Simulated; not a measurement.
## Run report: GdZnSi, single-point calculation

The run: single-point calculation of GdZnSi (P-6m2, 6 atoms in the cell). Method and program: DFT PBEsol+U, scalar-relativistic, plane waves, PAW, Ueff = 6 eV on Gd f, spin-polarised.

The structure derives from a Materials Project entry. It belongs to a series of runs on one base structure; here: coarse mesh, to find the state of the open shells. Figures and captions count atoms from 1; the log counts them from 0 in places.

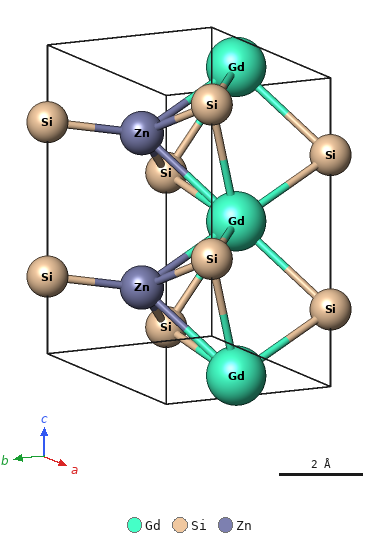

The structure as given in the input (ball-and-stick view of the cell of the calculation, seen at an oblique angle). An atom can appear more than once, as a periodic image.

Input file:
```yaml
crystal:
  lattice:
    - [4.1086139334, 0.0, 0.0]
    - [-2.0543069667, 3.5581640406, 0.0]
    - [0.0, 0.0, 8.2255553434]
  atoms:
    - { symbol: Gd, position: [0.6666666667, 0.3333333333, 0.0], spin: 7.0 }
    - { symbol: Si, position: [0.0, 0.0, 0.25] }
    - { symbol: Zn, position: [0.3333333333, 0.6666666667, 0.25] }
    - { symbol: Gd, position: [0.6666666667, 0.3333333333, 0.5], spin: -7.0 }
    - { symbol: Si, position: [0.0, 0.0, 0.75] }
    - { symbol: Zn, position: [0.3333333333, 0.6666666667, 0.75] }
basis:
  ecutwfc: 420
  ecutrho_ratio: 4
kpoints:
  mp_grid: { grid: [4, 4, 2] }
hamiltonian:
  xc: pbesol
  hubbard: { sites: [{ species: Gd, l: f, u_eff: 6.0 }] }
scf:
  occupations: { method: gaussian, width: 0.05 }
output:
  forces: true
  stress: true
  eigenvalues: true
  populations: true
  hubbard: { sites: [{ species: Gd, l: f }] }
  write_density: true
  write_potential: true
  elf: true
  volumetric_format: npy
magnetization:
  spin_polarized: true
```

Launched with:
```bash
dft run input.yaml --threads 4 --pin off --max-ram 9216MiB --backend cpu --events-out ev --progress --plain --runs-dir out
```

Log:
```
Gd: projections on atomic orbitals take those of the free atom [Kr 4d10] 4f7 5s2 5p6 5d1 6s2, of charge +0.00 (hamiltonian.pseudopotentials.projection_atoms); the dataset's partial waves leave at most 2.5e-4 of an orbital's norm unspanned inside its sphere
Si: projections on atomic orbitals take those of the free atom [Ne] 3s2 3p2, of charge +0.00 (hamiltonian.pseudopotentials.projection_atoms); the dataset's partial waves leave at most 6.1e-8 of an orbital's norm unspanned inside its sphere
Zn: projections on atomic orbitals take those of the free atom [Ar] 3d10 4s2, of charge +0.00 (hamiltonian.pseudopotentials.projection_atoms); the dataset's partial waves leave at most 6.8e-7 of an orbital's norm unspanned inside its sphere
Engine: dft, aarch64-unknown-linux-gnu
Pseudopotentials: kind: paw
Pseudopotential: Gd, paw, valence charge 18, recommended cutoff 420 eV (normal), Gd.paw
Pseudopotential: Si, paw, valence charge 4, recommended cutoff 420 eV (normal), Si.paw
Pseudopotential: Zn, paw, valence charge 12, recommended cutoff 420 eV (normal), Zn.paw
Functional definition: PBEsol
  exchange = pbesol_x
  correlation = pbesol_c
Crystal: 6 atoms, lattice volume = 120.250 Å³
Basis set: ecut = 420 eV, 2319 PW (Γ), exchange–correlation on 60×60×120 points (8 copies of the dense FFT grid, shifted against one another)
Bands: 50, of which v1, the nominal top of the filled ones, is band 34 counted from 1 (33 counted from 0)
Symmetry: 12 space group operations
Space group: P-6m2 (ITA 187), of the structure as read, at distance tolerance 4.9e-5 Å
Magnetic group: BNS 187.214 (UNI 1444), of the structure as read, at distance tolerance 4.9e-5 Å
k-points: 8 of 32 (time reversal used)
Non-local potential: Gd, projectors of the file, l = 0: 3, l = 1: 2, l = 2: 2, l = 3: 3
Non-local potential: Si, projectors of the file, l = 0: 2, l = 1: 2, l = 2: 2
Non-local potential: Zn, projectors of the file, l = 0: 2, l = 1: 2, l = 2: 3, l = 3: 1
PAW form: soft (Blöchl's): semilocal exchange-correlation on the pseudo side does not see the compensation charge
PAW frozen core: Gd, regenerated for the run's functional, and the local potential with it (the file was generated under x = pbe(κ = 0.804, μ = 0.2195149727645171), c = pbe(β = 0.06672455060314922))
PAW frozen core: Si, regenerated for the run's functional, and the local potential with it (the file was generated under x = pbe(κ = 0.804, μ = 0.2195149727645171), c = pbe(β = 0.06672455060314922))
PAW frozen core: Zn, regenerated for the run's functional, and the local potential with it (the file was generated under x = pbe(κ = 0.804, μ = 0.2195149727645171), c = pbe(β = 0.06672455060314922))
PAW one-centre angular grid: Gd, 590 points (default); XC on 64 Gauss nodes
PAW one-centre angular grid: Si, 110 points (default); XC on 64 Gauss nodes
PAW one-centre angular grid: Zn, 590 points (default); XC on 64 Gauss nodes
Initial density: superposition of atomic densities (chi_scale 0.1, normalization cell, long waves kept (reshape's long-wave potential 0.00 eV rms))
Starting moments: Σ|m| = 14 μB on 2 of 6 sites
Starting magnetic order: antiferromagnet; a translation exchanges its spin sublattices: spin-degenerate at every k-point
Initial wavefunctions: pseudopotential atomic-orbital guess
Functional: x = pbesol(κ = 0.804, μ = 0.12345679012345678), c = pbesol(β = 0.046)
SCF iter   1: F=—  HF=-26265.077699 eV  |F-HF|=—  |Δ(HF+E_count)|=         —  Δρ=6.67e-2 (↑6.67e-2 ↓6.67e-2)  dr2=1.44e1  dr2_m=6.78e-1  M=0.000 μB ∫|m|=14.499 μB  β_m=0.30  ethr=3.10e-3  ⟨swp⟩=6.0  Hψ=1638  notcnv=0  defer=3
Mixer restart at iter 1: flushing history
preconditioner: auto → Resta (q_TF=auto, 2.481 Å⁻¹)  ε∞=7.5  [insulator: Δε(μ)=0.093 eV  Ē_g=10.605 eV  σ=0.050 eV  W_gap=0.63  n_scr=36 (ndim 8)  ℏωp=27.1 eV  f_vac=0.000  D(μ)=6.77/eV (n_scr^D=68)  ε∞_Penn≈7.5]
spin=Collinear: Resta preconditioning applied to the charge; magnetization (m = ρ↑ − ρ↓) channel mixes plain (no charge-response kernel on spin).
SCF iter   2: F=—  HF=-26263.469635 eV  |F-HF|=—  |Δ(HF+E_count)|=    1.61e0  Δρ=2.60e-2 (↑2.60e-2 ↓2.60e-2)  dr2=1.34e0  dr2_m=4.41e-1  M=0.000 μB ∫|m|=14.532 μB  β_m=0.34  ethr=3.10e-3  ⟨swp⟩=3.0  Hψ=762  notcnv=0  defer=84
SCF iter   3: F=—  HF=-26263.900786 eV  |F-HF|=—  |Δ(HF+E_count)|=   4.31e-1  Δρ=1.95e-2 (↑1.95e-2 ↓1.95e-2)  dr2=8.14e-1  dr2_m=2.43e-1  M=0.000 μB ∫|m|=14.576 μB  β_m=0.51  ethr=1.97e-3  ⟨swp⟩=3.0  Hψ=674  notcnv=0  defer=78
SCF iter   4: F=—  HF=-26264.324990 eV  |F-HF|=—  |Δ(HF+E_count)|=   4.24e-1  Δρ=4.36e-3 (↑4.36e-3 ↓4.36e-3)  dr2=4.75e-2  dr2_m=1.28e-3  M=0.000 μB ∫|m|=14.605 μB  β_m=0.56  ethr=1.20e-3  ⟨swp⟩=3.0  Hψ=665  notcnv=0  defer=78
SCF iter   5: F=—  HF=-26264.329872 eV  |F-HF|=—  |Δ(HF+E_count)|=   4.88e-3  Δρ=2.33e-3 (↑2.33e-3 ↓2.33e-3)  dr2=1.16e-2  dr2_m=1.61e-4  M=0.000 μB ∫|m|=14.612 μB  β_m=0.74  ethr=6.99e-5  ⟨swp⟩=3.5  Hψ=831  notcnv=0  defer=75
SCF iter   6: F=—  HF=-26264.330551 eV  |F-HF|=—  |Δ(HF+E_count)|=   6.79e-4  Δρ=5.62e-4 (↑5.62e-4 ↓5.62e-4)  dr2=8.24e-4  dr2_m=6.42e-5  M=0.000 μB ∫|m|=14.611 μB  β_m=0.85  ethr=1.71e-5  ⟨swp⟩=2.0  Hψ=723  notcnv=0  defer=75
SCF iter   7: F=—  HF=-26264.330451 eV  |F-HF|=—  |Δ(HF+E_count)|=   1.00e-4  Δρ=9.46e-5 (↑9.46e-5 ↓9.46e-5)  dr2=2.34e-5  dr2_m=1.14e-6  M=0.000 μB ∫|m|=14.613 μB  β_m=0.88  ethr=1.21e-6  ⟨swp⟩=2.0  Hψ=705  notcnv=0  defer=75
SCF iter   8: F=—  HF=-26264.330459 eV  |F-HF|=—  |Δ(HF+E_count)|=   8.46e-6  Δρ=3.43e-5 (↑3.43e-5 ↓3.43e-5)  dr2=3.12e-6  dr2_m=2.97e-7  M=0.000 μB ∫|m|=14.612 μB  β_m=0.94  ethr=3.44e-8  ⟨swp⟩=2.0  Hψ=663  notcnv=0  defer=75
SCF iter   9: F=—  HF=-26264.330460 eV  |F-HF|=—  |Δ(HF+E_count)|=   3.37e-7  Δρ=1.52e-5 (↑1.52e-5 ↓1.52e-5)  dr2=7.66e-7  dr2_m=2.05e-8  M=0.000 μB ∫|m|=14.612 μB  β_m=0.97  ethr=4.59e-9  ⟨swp⟩=2.0  Hψ=616  notcnv=0  defer=75
SCF iter  10: F=-26264.330460 eV  HF=-26264.330460 eV  |F-HF|=8.31e-9  |Δ(HF+E_count)|=   1.34e-7  Δρ=1.27e-6 (↑1.27e-6 ↓1.27e-6)  dr2=7.42e-9  dr2_m=3.65e-11  M=0.000 μB ∫|m|=14.612 μB  ethr=1.47e-10  ⟨swp⟩=16.0  Hψ=3474  notcnv=0
SCF 1 converged in 10 iterations: F = -26264.330460 eV  dr2 = 7.42e-9
  greatest PAW one-centre occupation: 0.998 electrons in one spin orbital (limit 2), on the Gd atom at site 3 (counted from 0), in its partial waves of l = 0
```

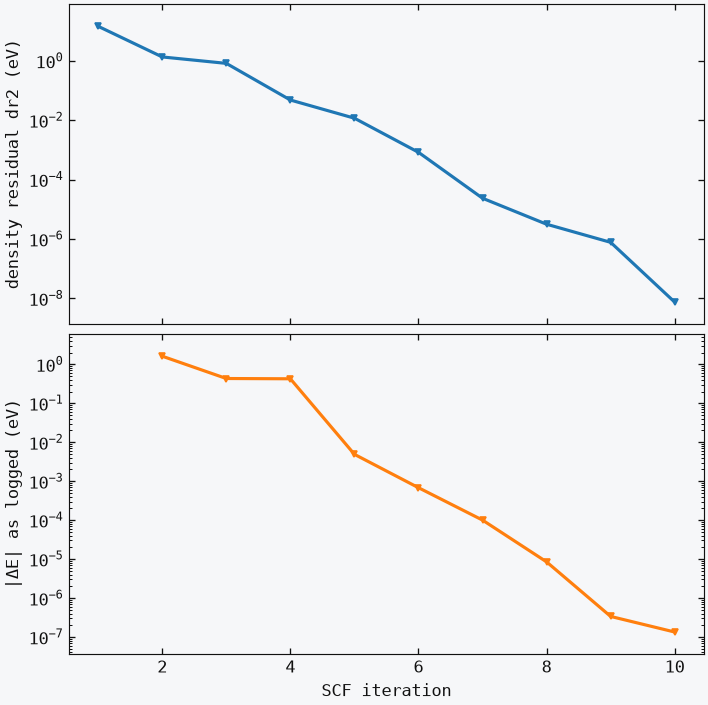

Convergence of the self-consistent field: density residual dr2 and size of the energy change against the SCF iteration. The residual falls at every step.

```
WARN: an SCF from ferromagnetic starting moments (-7.00, 0.00, 0.00, -7.00, 0.00, 0.00 Bohr magnetons, atom by atom) was not made, by what the run has read of turns of its moments that order reads lower: the deck asks for what bars it, or types moments that do (magnetization.spin_polarized, in the input reference, names some of the keys), or the run goes by scf.lower_state_search: light, the default, which as a rule tries one only behind a close that has lost an order of both signs, or on which an open d or half-filled 4f shell of a PAW file has lost a moment that was set nearer to Hund's than to what is left; or, under a Hubbard U, one that names an f shell that the input leaves bare beside given moments, or a larger moment for a shell of low spin that is given one. standard, with a start from the atoms, tries one behind each close (in a relaxation, ahead of its steps or at their end). To set out from that order, type those moments (crystal.atoms[].spin; where shells were raised to Hund's moment, beside crystal.symmetry.detect: false) under scf.lower_state_search: light. The bands of the close that named these starting moments, or of the one ahead of a search that led to it (under cold or Methfessel-Paxton smearing those of the Gaussian ahead of it) read a cost of -10.38 meV for the turn to them, carried on from a small turn
SCF converged after 10 iterations
Magnetization: 0.0000 μB (34.0000 up, 34.0000 down)
Absolute magnetization: 14.6199 μB (∫|ρ↑−ρ↓|, with the PAW one-centre terms)
Spin contamination: 7.1277 ħ² per cell (⟨S²⟩ above its minimum at these occupations)
Per-site moments (μB) at R_I (Å): [(7.112315859421713, 1.2949897219507065), (3.068620305029391e-16, 0.978495111174227), (-6.111508288210311e-17, 0.978495111174227), (-7.112315859421713, 1.2949897219507065), (-7.51963596344592e-17, 0.978495111174227), (-6.790246266897098e-17, 0.978495111174227)]
Free energy (F): -26264.330460 eV
Harris-Foulkes:  -26264.330460 eV  (|F-HF|=8.31e-9)
Internal energy: -26264.324890 eV  (E = F + TS)
E sigma→0 (E₀):  -26264.327675 eV
Entropy (-TS):   -0.005570 eV (-0.928 meV/atom)
Fermi energy:    11.551151 eV
--- Per-component energies (eV) ---
  E_band       = 32.403922
  E_kinetic    = 1155.371141
  E_local      = -7657.425021  (includes V_loc(G=0)·N_el)
  E_nonlocal   = 1842.071537
  E_hartree    = 3212.938732
  E_xc         = -851.093186
  E_vxc        = -712.553743  (∫ρ·V_xc dr)
  E_hubbard    = 0.113620  (on-site DFT+U / exact-exchange correction)
  E_vhub       = -41.843979  (the Hubbard potential's part of the band-sum identity)
  E_paw        = -17255.089223  (= ΣΔE_a)
  E_vpaw       = -979.096833  (= ΣTr[D̂ρ^β])
  E_aug_tail   = -0.000734  (compensation charges beyond the density's cutoff)
  E_ewald      = -6714.191928
  E_core_change = 2.980173  (= ΣΔE_core)
  E_smearing   = -0.005570  (= −TS)
  E_closure    = 0.000000  (closes the sum)
  Σ components = -26264.330460   (vs F -26264.330460, Δ=0.00e0)
--- Forces (eV/Å), atoms counted from 1 ---
  atom   1  Gd    -0.00000000    -0.00000000     0.00000000
  atom   2  Si     0.00000000    -0.00000000    -0.00000000
  atom   3  Zn     0.00000000     0.00000000    -0.00000000
  atom   4  Gd     0.00000000    -0.00000000     0.00000000
  atom   5  Si     0.00000000    -0.00000000     0.00000000
  atom   6  Zn     0.00000000     0.00000000     0.00000000
  max |Σ_I F_I| component: 1.43e-16 eV/Å
--- Stress (GPa, compression-positive) ---
       -2.848176       0.000000       0.000000
        0.000000      -2.848176       0.000000
        0.000000       0.000000      -2.343605
  P = ⅓ Tr σ = -2.6800 GPa (-26.800 kbar)
--- Band table (eV; the first three rows and the last of 16) ---
  k-point 0 ↑: bands = ["-33.5808", "-30.4723", "-11.0124", "-10.8547", "-10.8547", "-8.7696", "-8.5484", "-8.5484", "1.5880", "2.5877", "3.6283", "3.6283", "3.6347", "3.6400", "3.6400", "3.6463", "3.7042", "3.9439", "3.9439", "4.0044", "4.0044", "4.2655", "4.2655", "4.3061", "4.3096", "4.3096", "4.7130", "7.0310", "10.6623", "10.6623", "11.2077", "11.2293", "11.9810", "11.9810", "12.5874", "12.5874", "13.2653", "13.2714", "13.2714", "14.6696", "14.6696", "14.7109", "14.7740", "14.8953", "14.8953", "14.9765", "15.0000", "15.0474", "15.0474", "15.2449"]
  k-point 1 ↑: bands = ["-33.5808", "-30.4723", "-11.0102", "-10.8547", "-10.8547", "-8.7743", "-8.5485", "-8.5485", "2.0468", "2.0485", "3.6294", "3.6294", "3.6378", "3.6385", "3.6385", "3.6441", "3.7042", "3.9570", "3.9570", "3.9870", "3.9870", "4.2778", "4.2778", "4.3022", "4.3022", "4.4138", "4.4430", "8.5305", "8.7069", "11.0269", "11.0269", "11.3012", "11.3012", "12.8255", "12.8255", "12.8893", "13.3042", "13.3042", "13.3774", "13.8703", "14.0339", "14.4700", "14.4700", "14.9250", "14.9250", "15.0000", "15.0499", "15.2754", "15.4048", "15.4048"]
  k-point 2 ↑: bands = ["-33.5773", "-30.4674", "-10.9951", "-10.9377", "-10.8742", "-8.7440", "-8.6622", "-8.5743", "2.2843", "2.8097", "3.6391", "3.6486", "3.6514", "3.6570", "3.6601", "3.6612", "3.6791", "3.9714", "4.0368", "4.0456", "4.0694", "4.2068", "4.2792", "4.2830", "4.2870", "4.3712", "4.7525", "8.0606", "8.1700", "8.7895", "10.0658", "10.5299", "10.8071", "11.2945", "11.6440", "13.4416", "13.6892", "14.0574", "14.4273", "14.6768", "14.8414", "14.8772", "14.8806", "14.9295", "15.0302", "15.0523", "15.4528", "15.6350", "15.6776", "15.7434"]
  k-point 7 ↓: bands = ["-33.5738", "-30.4625", "-10.9878", "-10.9762", "-10.9251", "-8.7299", "-8.7215", "-8.6436", "3.0922", "3.0949", "3.6498", "3.6543", "3.6554", "3.6674", "3.6744", "3.6848", "3.7078", "4.0715", "4.0740", "4.2050", "4.2132", "4.2183", "4.2227", "4.2696", "4.2729", "4.8691", "4.8799", "6.7472", "6.7908", "8.5095", "8.5154", "10.0811", "10.2112", "11.3682", "11.5518", "13.8432", "14.1831", "14.7359", "14.8182", "14.8499", "14.9024", "14.9141", "14.9531", "15.1343", "15.4794", "15.4887", "15.8137", "15.9417", "16.0929", "16.2418"]
Occupation matrices written to [file]
--- Löwdin populations: 6 sites ---
  site symbol       q [e]    m [muB]
     0     Gd     18.0453     7.2887
     1     Si      4.9392    -0.0000
     2     Zn     10.6856    -0.0000
     3     Gd     18.0453    -7.2887
     4     Si      4.9392    -0.0000
     5     Zn     10.6856    -0.0000
  spilling = 0.009703 (of n_electrons = 68.000000)
--- Occupation matrices: 2 shells (run DFT+U table (all-electron-ortho-atomic); ε = 9.96e-5) ---
  Gd0 f_4F: site group D3h (-6m2)
  Gd0 f_4F up     Tr n = 6.9964  λ = 0.999 0.999 0.999 1.000 1.000 1.000 1.000  [2× z(x2-y2) 0.50 E''(1.00) | 5× z3 0.20 E'(0.40)]
  Gd0 f_4F dn     Tr n = 0.0154  λ = 0.001 0.001 0.002 0.002 0.003 0.003 0.003  [y(3x2-y2) 1.00 A1'(1.00) | x(x2-3y2) 1.00 A2'(1.00) | 2× xz2 0.50 E'(1.00) | z3 1.00 A2''(1.00) | 2× z(x2-y2) 0.50 E''(1.00)]
  Gd3 f_4F: site group D3h (-6m2)
  Gd3 f_4F up     Tr n = 0.0154  λ = 0.001 0.001 0.002 0.002 0.003 0.003 0.003  [y(3x2-y2) 1.00 A1'(1.00) | x(x2-3y2) 1.00 A2'(1.00) | 2× xz2 0.50 E'(1.00) | z3 1.00 A2''(1.00) | 2× z(x2-y2) 0.50 E''(1.00)]
  Gd3 f_4F dn     Tr n = 6.9964  λ = 0.999 0.999 0.999 1.000 1.000 1.000 1.000  [2× z(x2-y2) 0.50 E''(1.00) | 5× z3 0.20 E'(0.40)]
  Tr n, λ and their labels are of the run-group-symmetrised matrices; stabiliser: 24 of 48 elements of G0×{1,Θ} (closed), max defect 4.4e-15 at τ = 2.1e-5
```

File populations.tsv:
```
# site	symbol	l	j	q_up	q_dn
# orbitals = lowdin
# n_electrons = 68.000000
# spilling = 0.009703
# projection_atom_Gd: [Kr 4d10] 4f7 5s2 5p6 5d1 6s2
# projection_atom_Si: [Ne] 3s2 3p2
# projection_atom_Zn: [Ar] 3d10 4s2
0	Gd	0_5S	-	0.987228	0.989611
0	Gd	0_6S	-	0.274811	0.247832
0	Gd	1_5P	-	2.995292	2.991506
0	Gd	2_5D	-	1.412345	1.130824
0	Gd	3_4F	-	6.997350	0.018529
1	Si	0_3S	-	0.688224	0.688224
1	Si	1_3P	-	1.781390	1.781390
2	Zn	0_4S	-	0.387752	0.387752
2	Zn	2_3D	-	4.955026	4.955026
3	Gd	0_5S	-	0.989611	0.987228
3	Gd	0_6S	-	0.247832	0.274811
3	Gd	1_5P	-	2.991506	2.995292
3	Gd	2_5D	-	1.130824	1.412345
3	Gd	3_4F	-	0.018529	6.997350
4	Si	0_3S	-	0.688224	0.688224
4	Si	1_3P	-	1.781390	1.781390
5	Zn	0_4S	-	0.387752	0.387752
5	Zn	2_3D	-	4.955026	4.955026
```

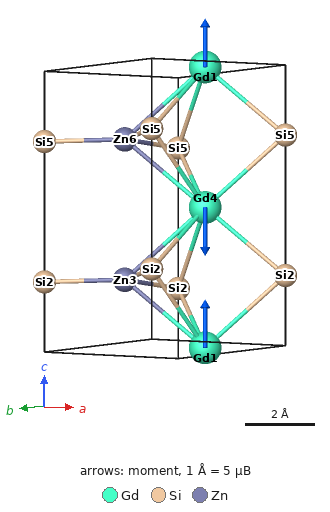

Magnetic moments of the sites as blue arrows (ball-and-stick view of the cell of the calculation, seen at an oblique angle; atoms are numbered from 1 in the order of the input); small moments hardly show. The run is collinear, so the axis drawn is arbitrary. Site moments: Gd1 (7.11 μB); Gd4 (−7.11 μB). They are counted near the atoms and needn't add up to the moment of the cell.

Results in brief:

| quantity | value |
| --- | --- |
| outcome | converged |
| space group (tolerance 0.01 Å) | P-6m2 (187) |
| electrons treated | 68 |
| free energy | −26264.3305 eV |
| Fermi energy | 11.551 eV |
| gap on the k-point mesh | none (metallic) |
| net moment of the cell | 0.00 μB |
| integrated absolute moment | 14.62 μB |
| pressure | −2.68 GPa |
| largest force (length of the vector) | under 0.001 eV/Å |
| hardware | 4 threads of Arm Neoverse V2, 24 GiB of memory available, shared host |
| wall time | 3.5 s (CPU time 11 s) |
| peak memory | 0.56 GiB |

Notes:

The electronic state found may not be the lowest one. Warnings of the run: another magnetic order may lie lower. DFT+U on an f shell has many self-consistent states, and spin–orbit coupling is left out here.
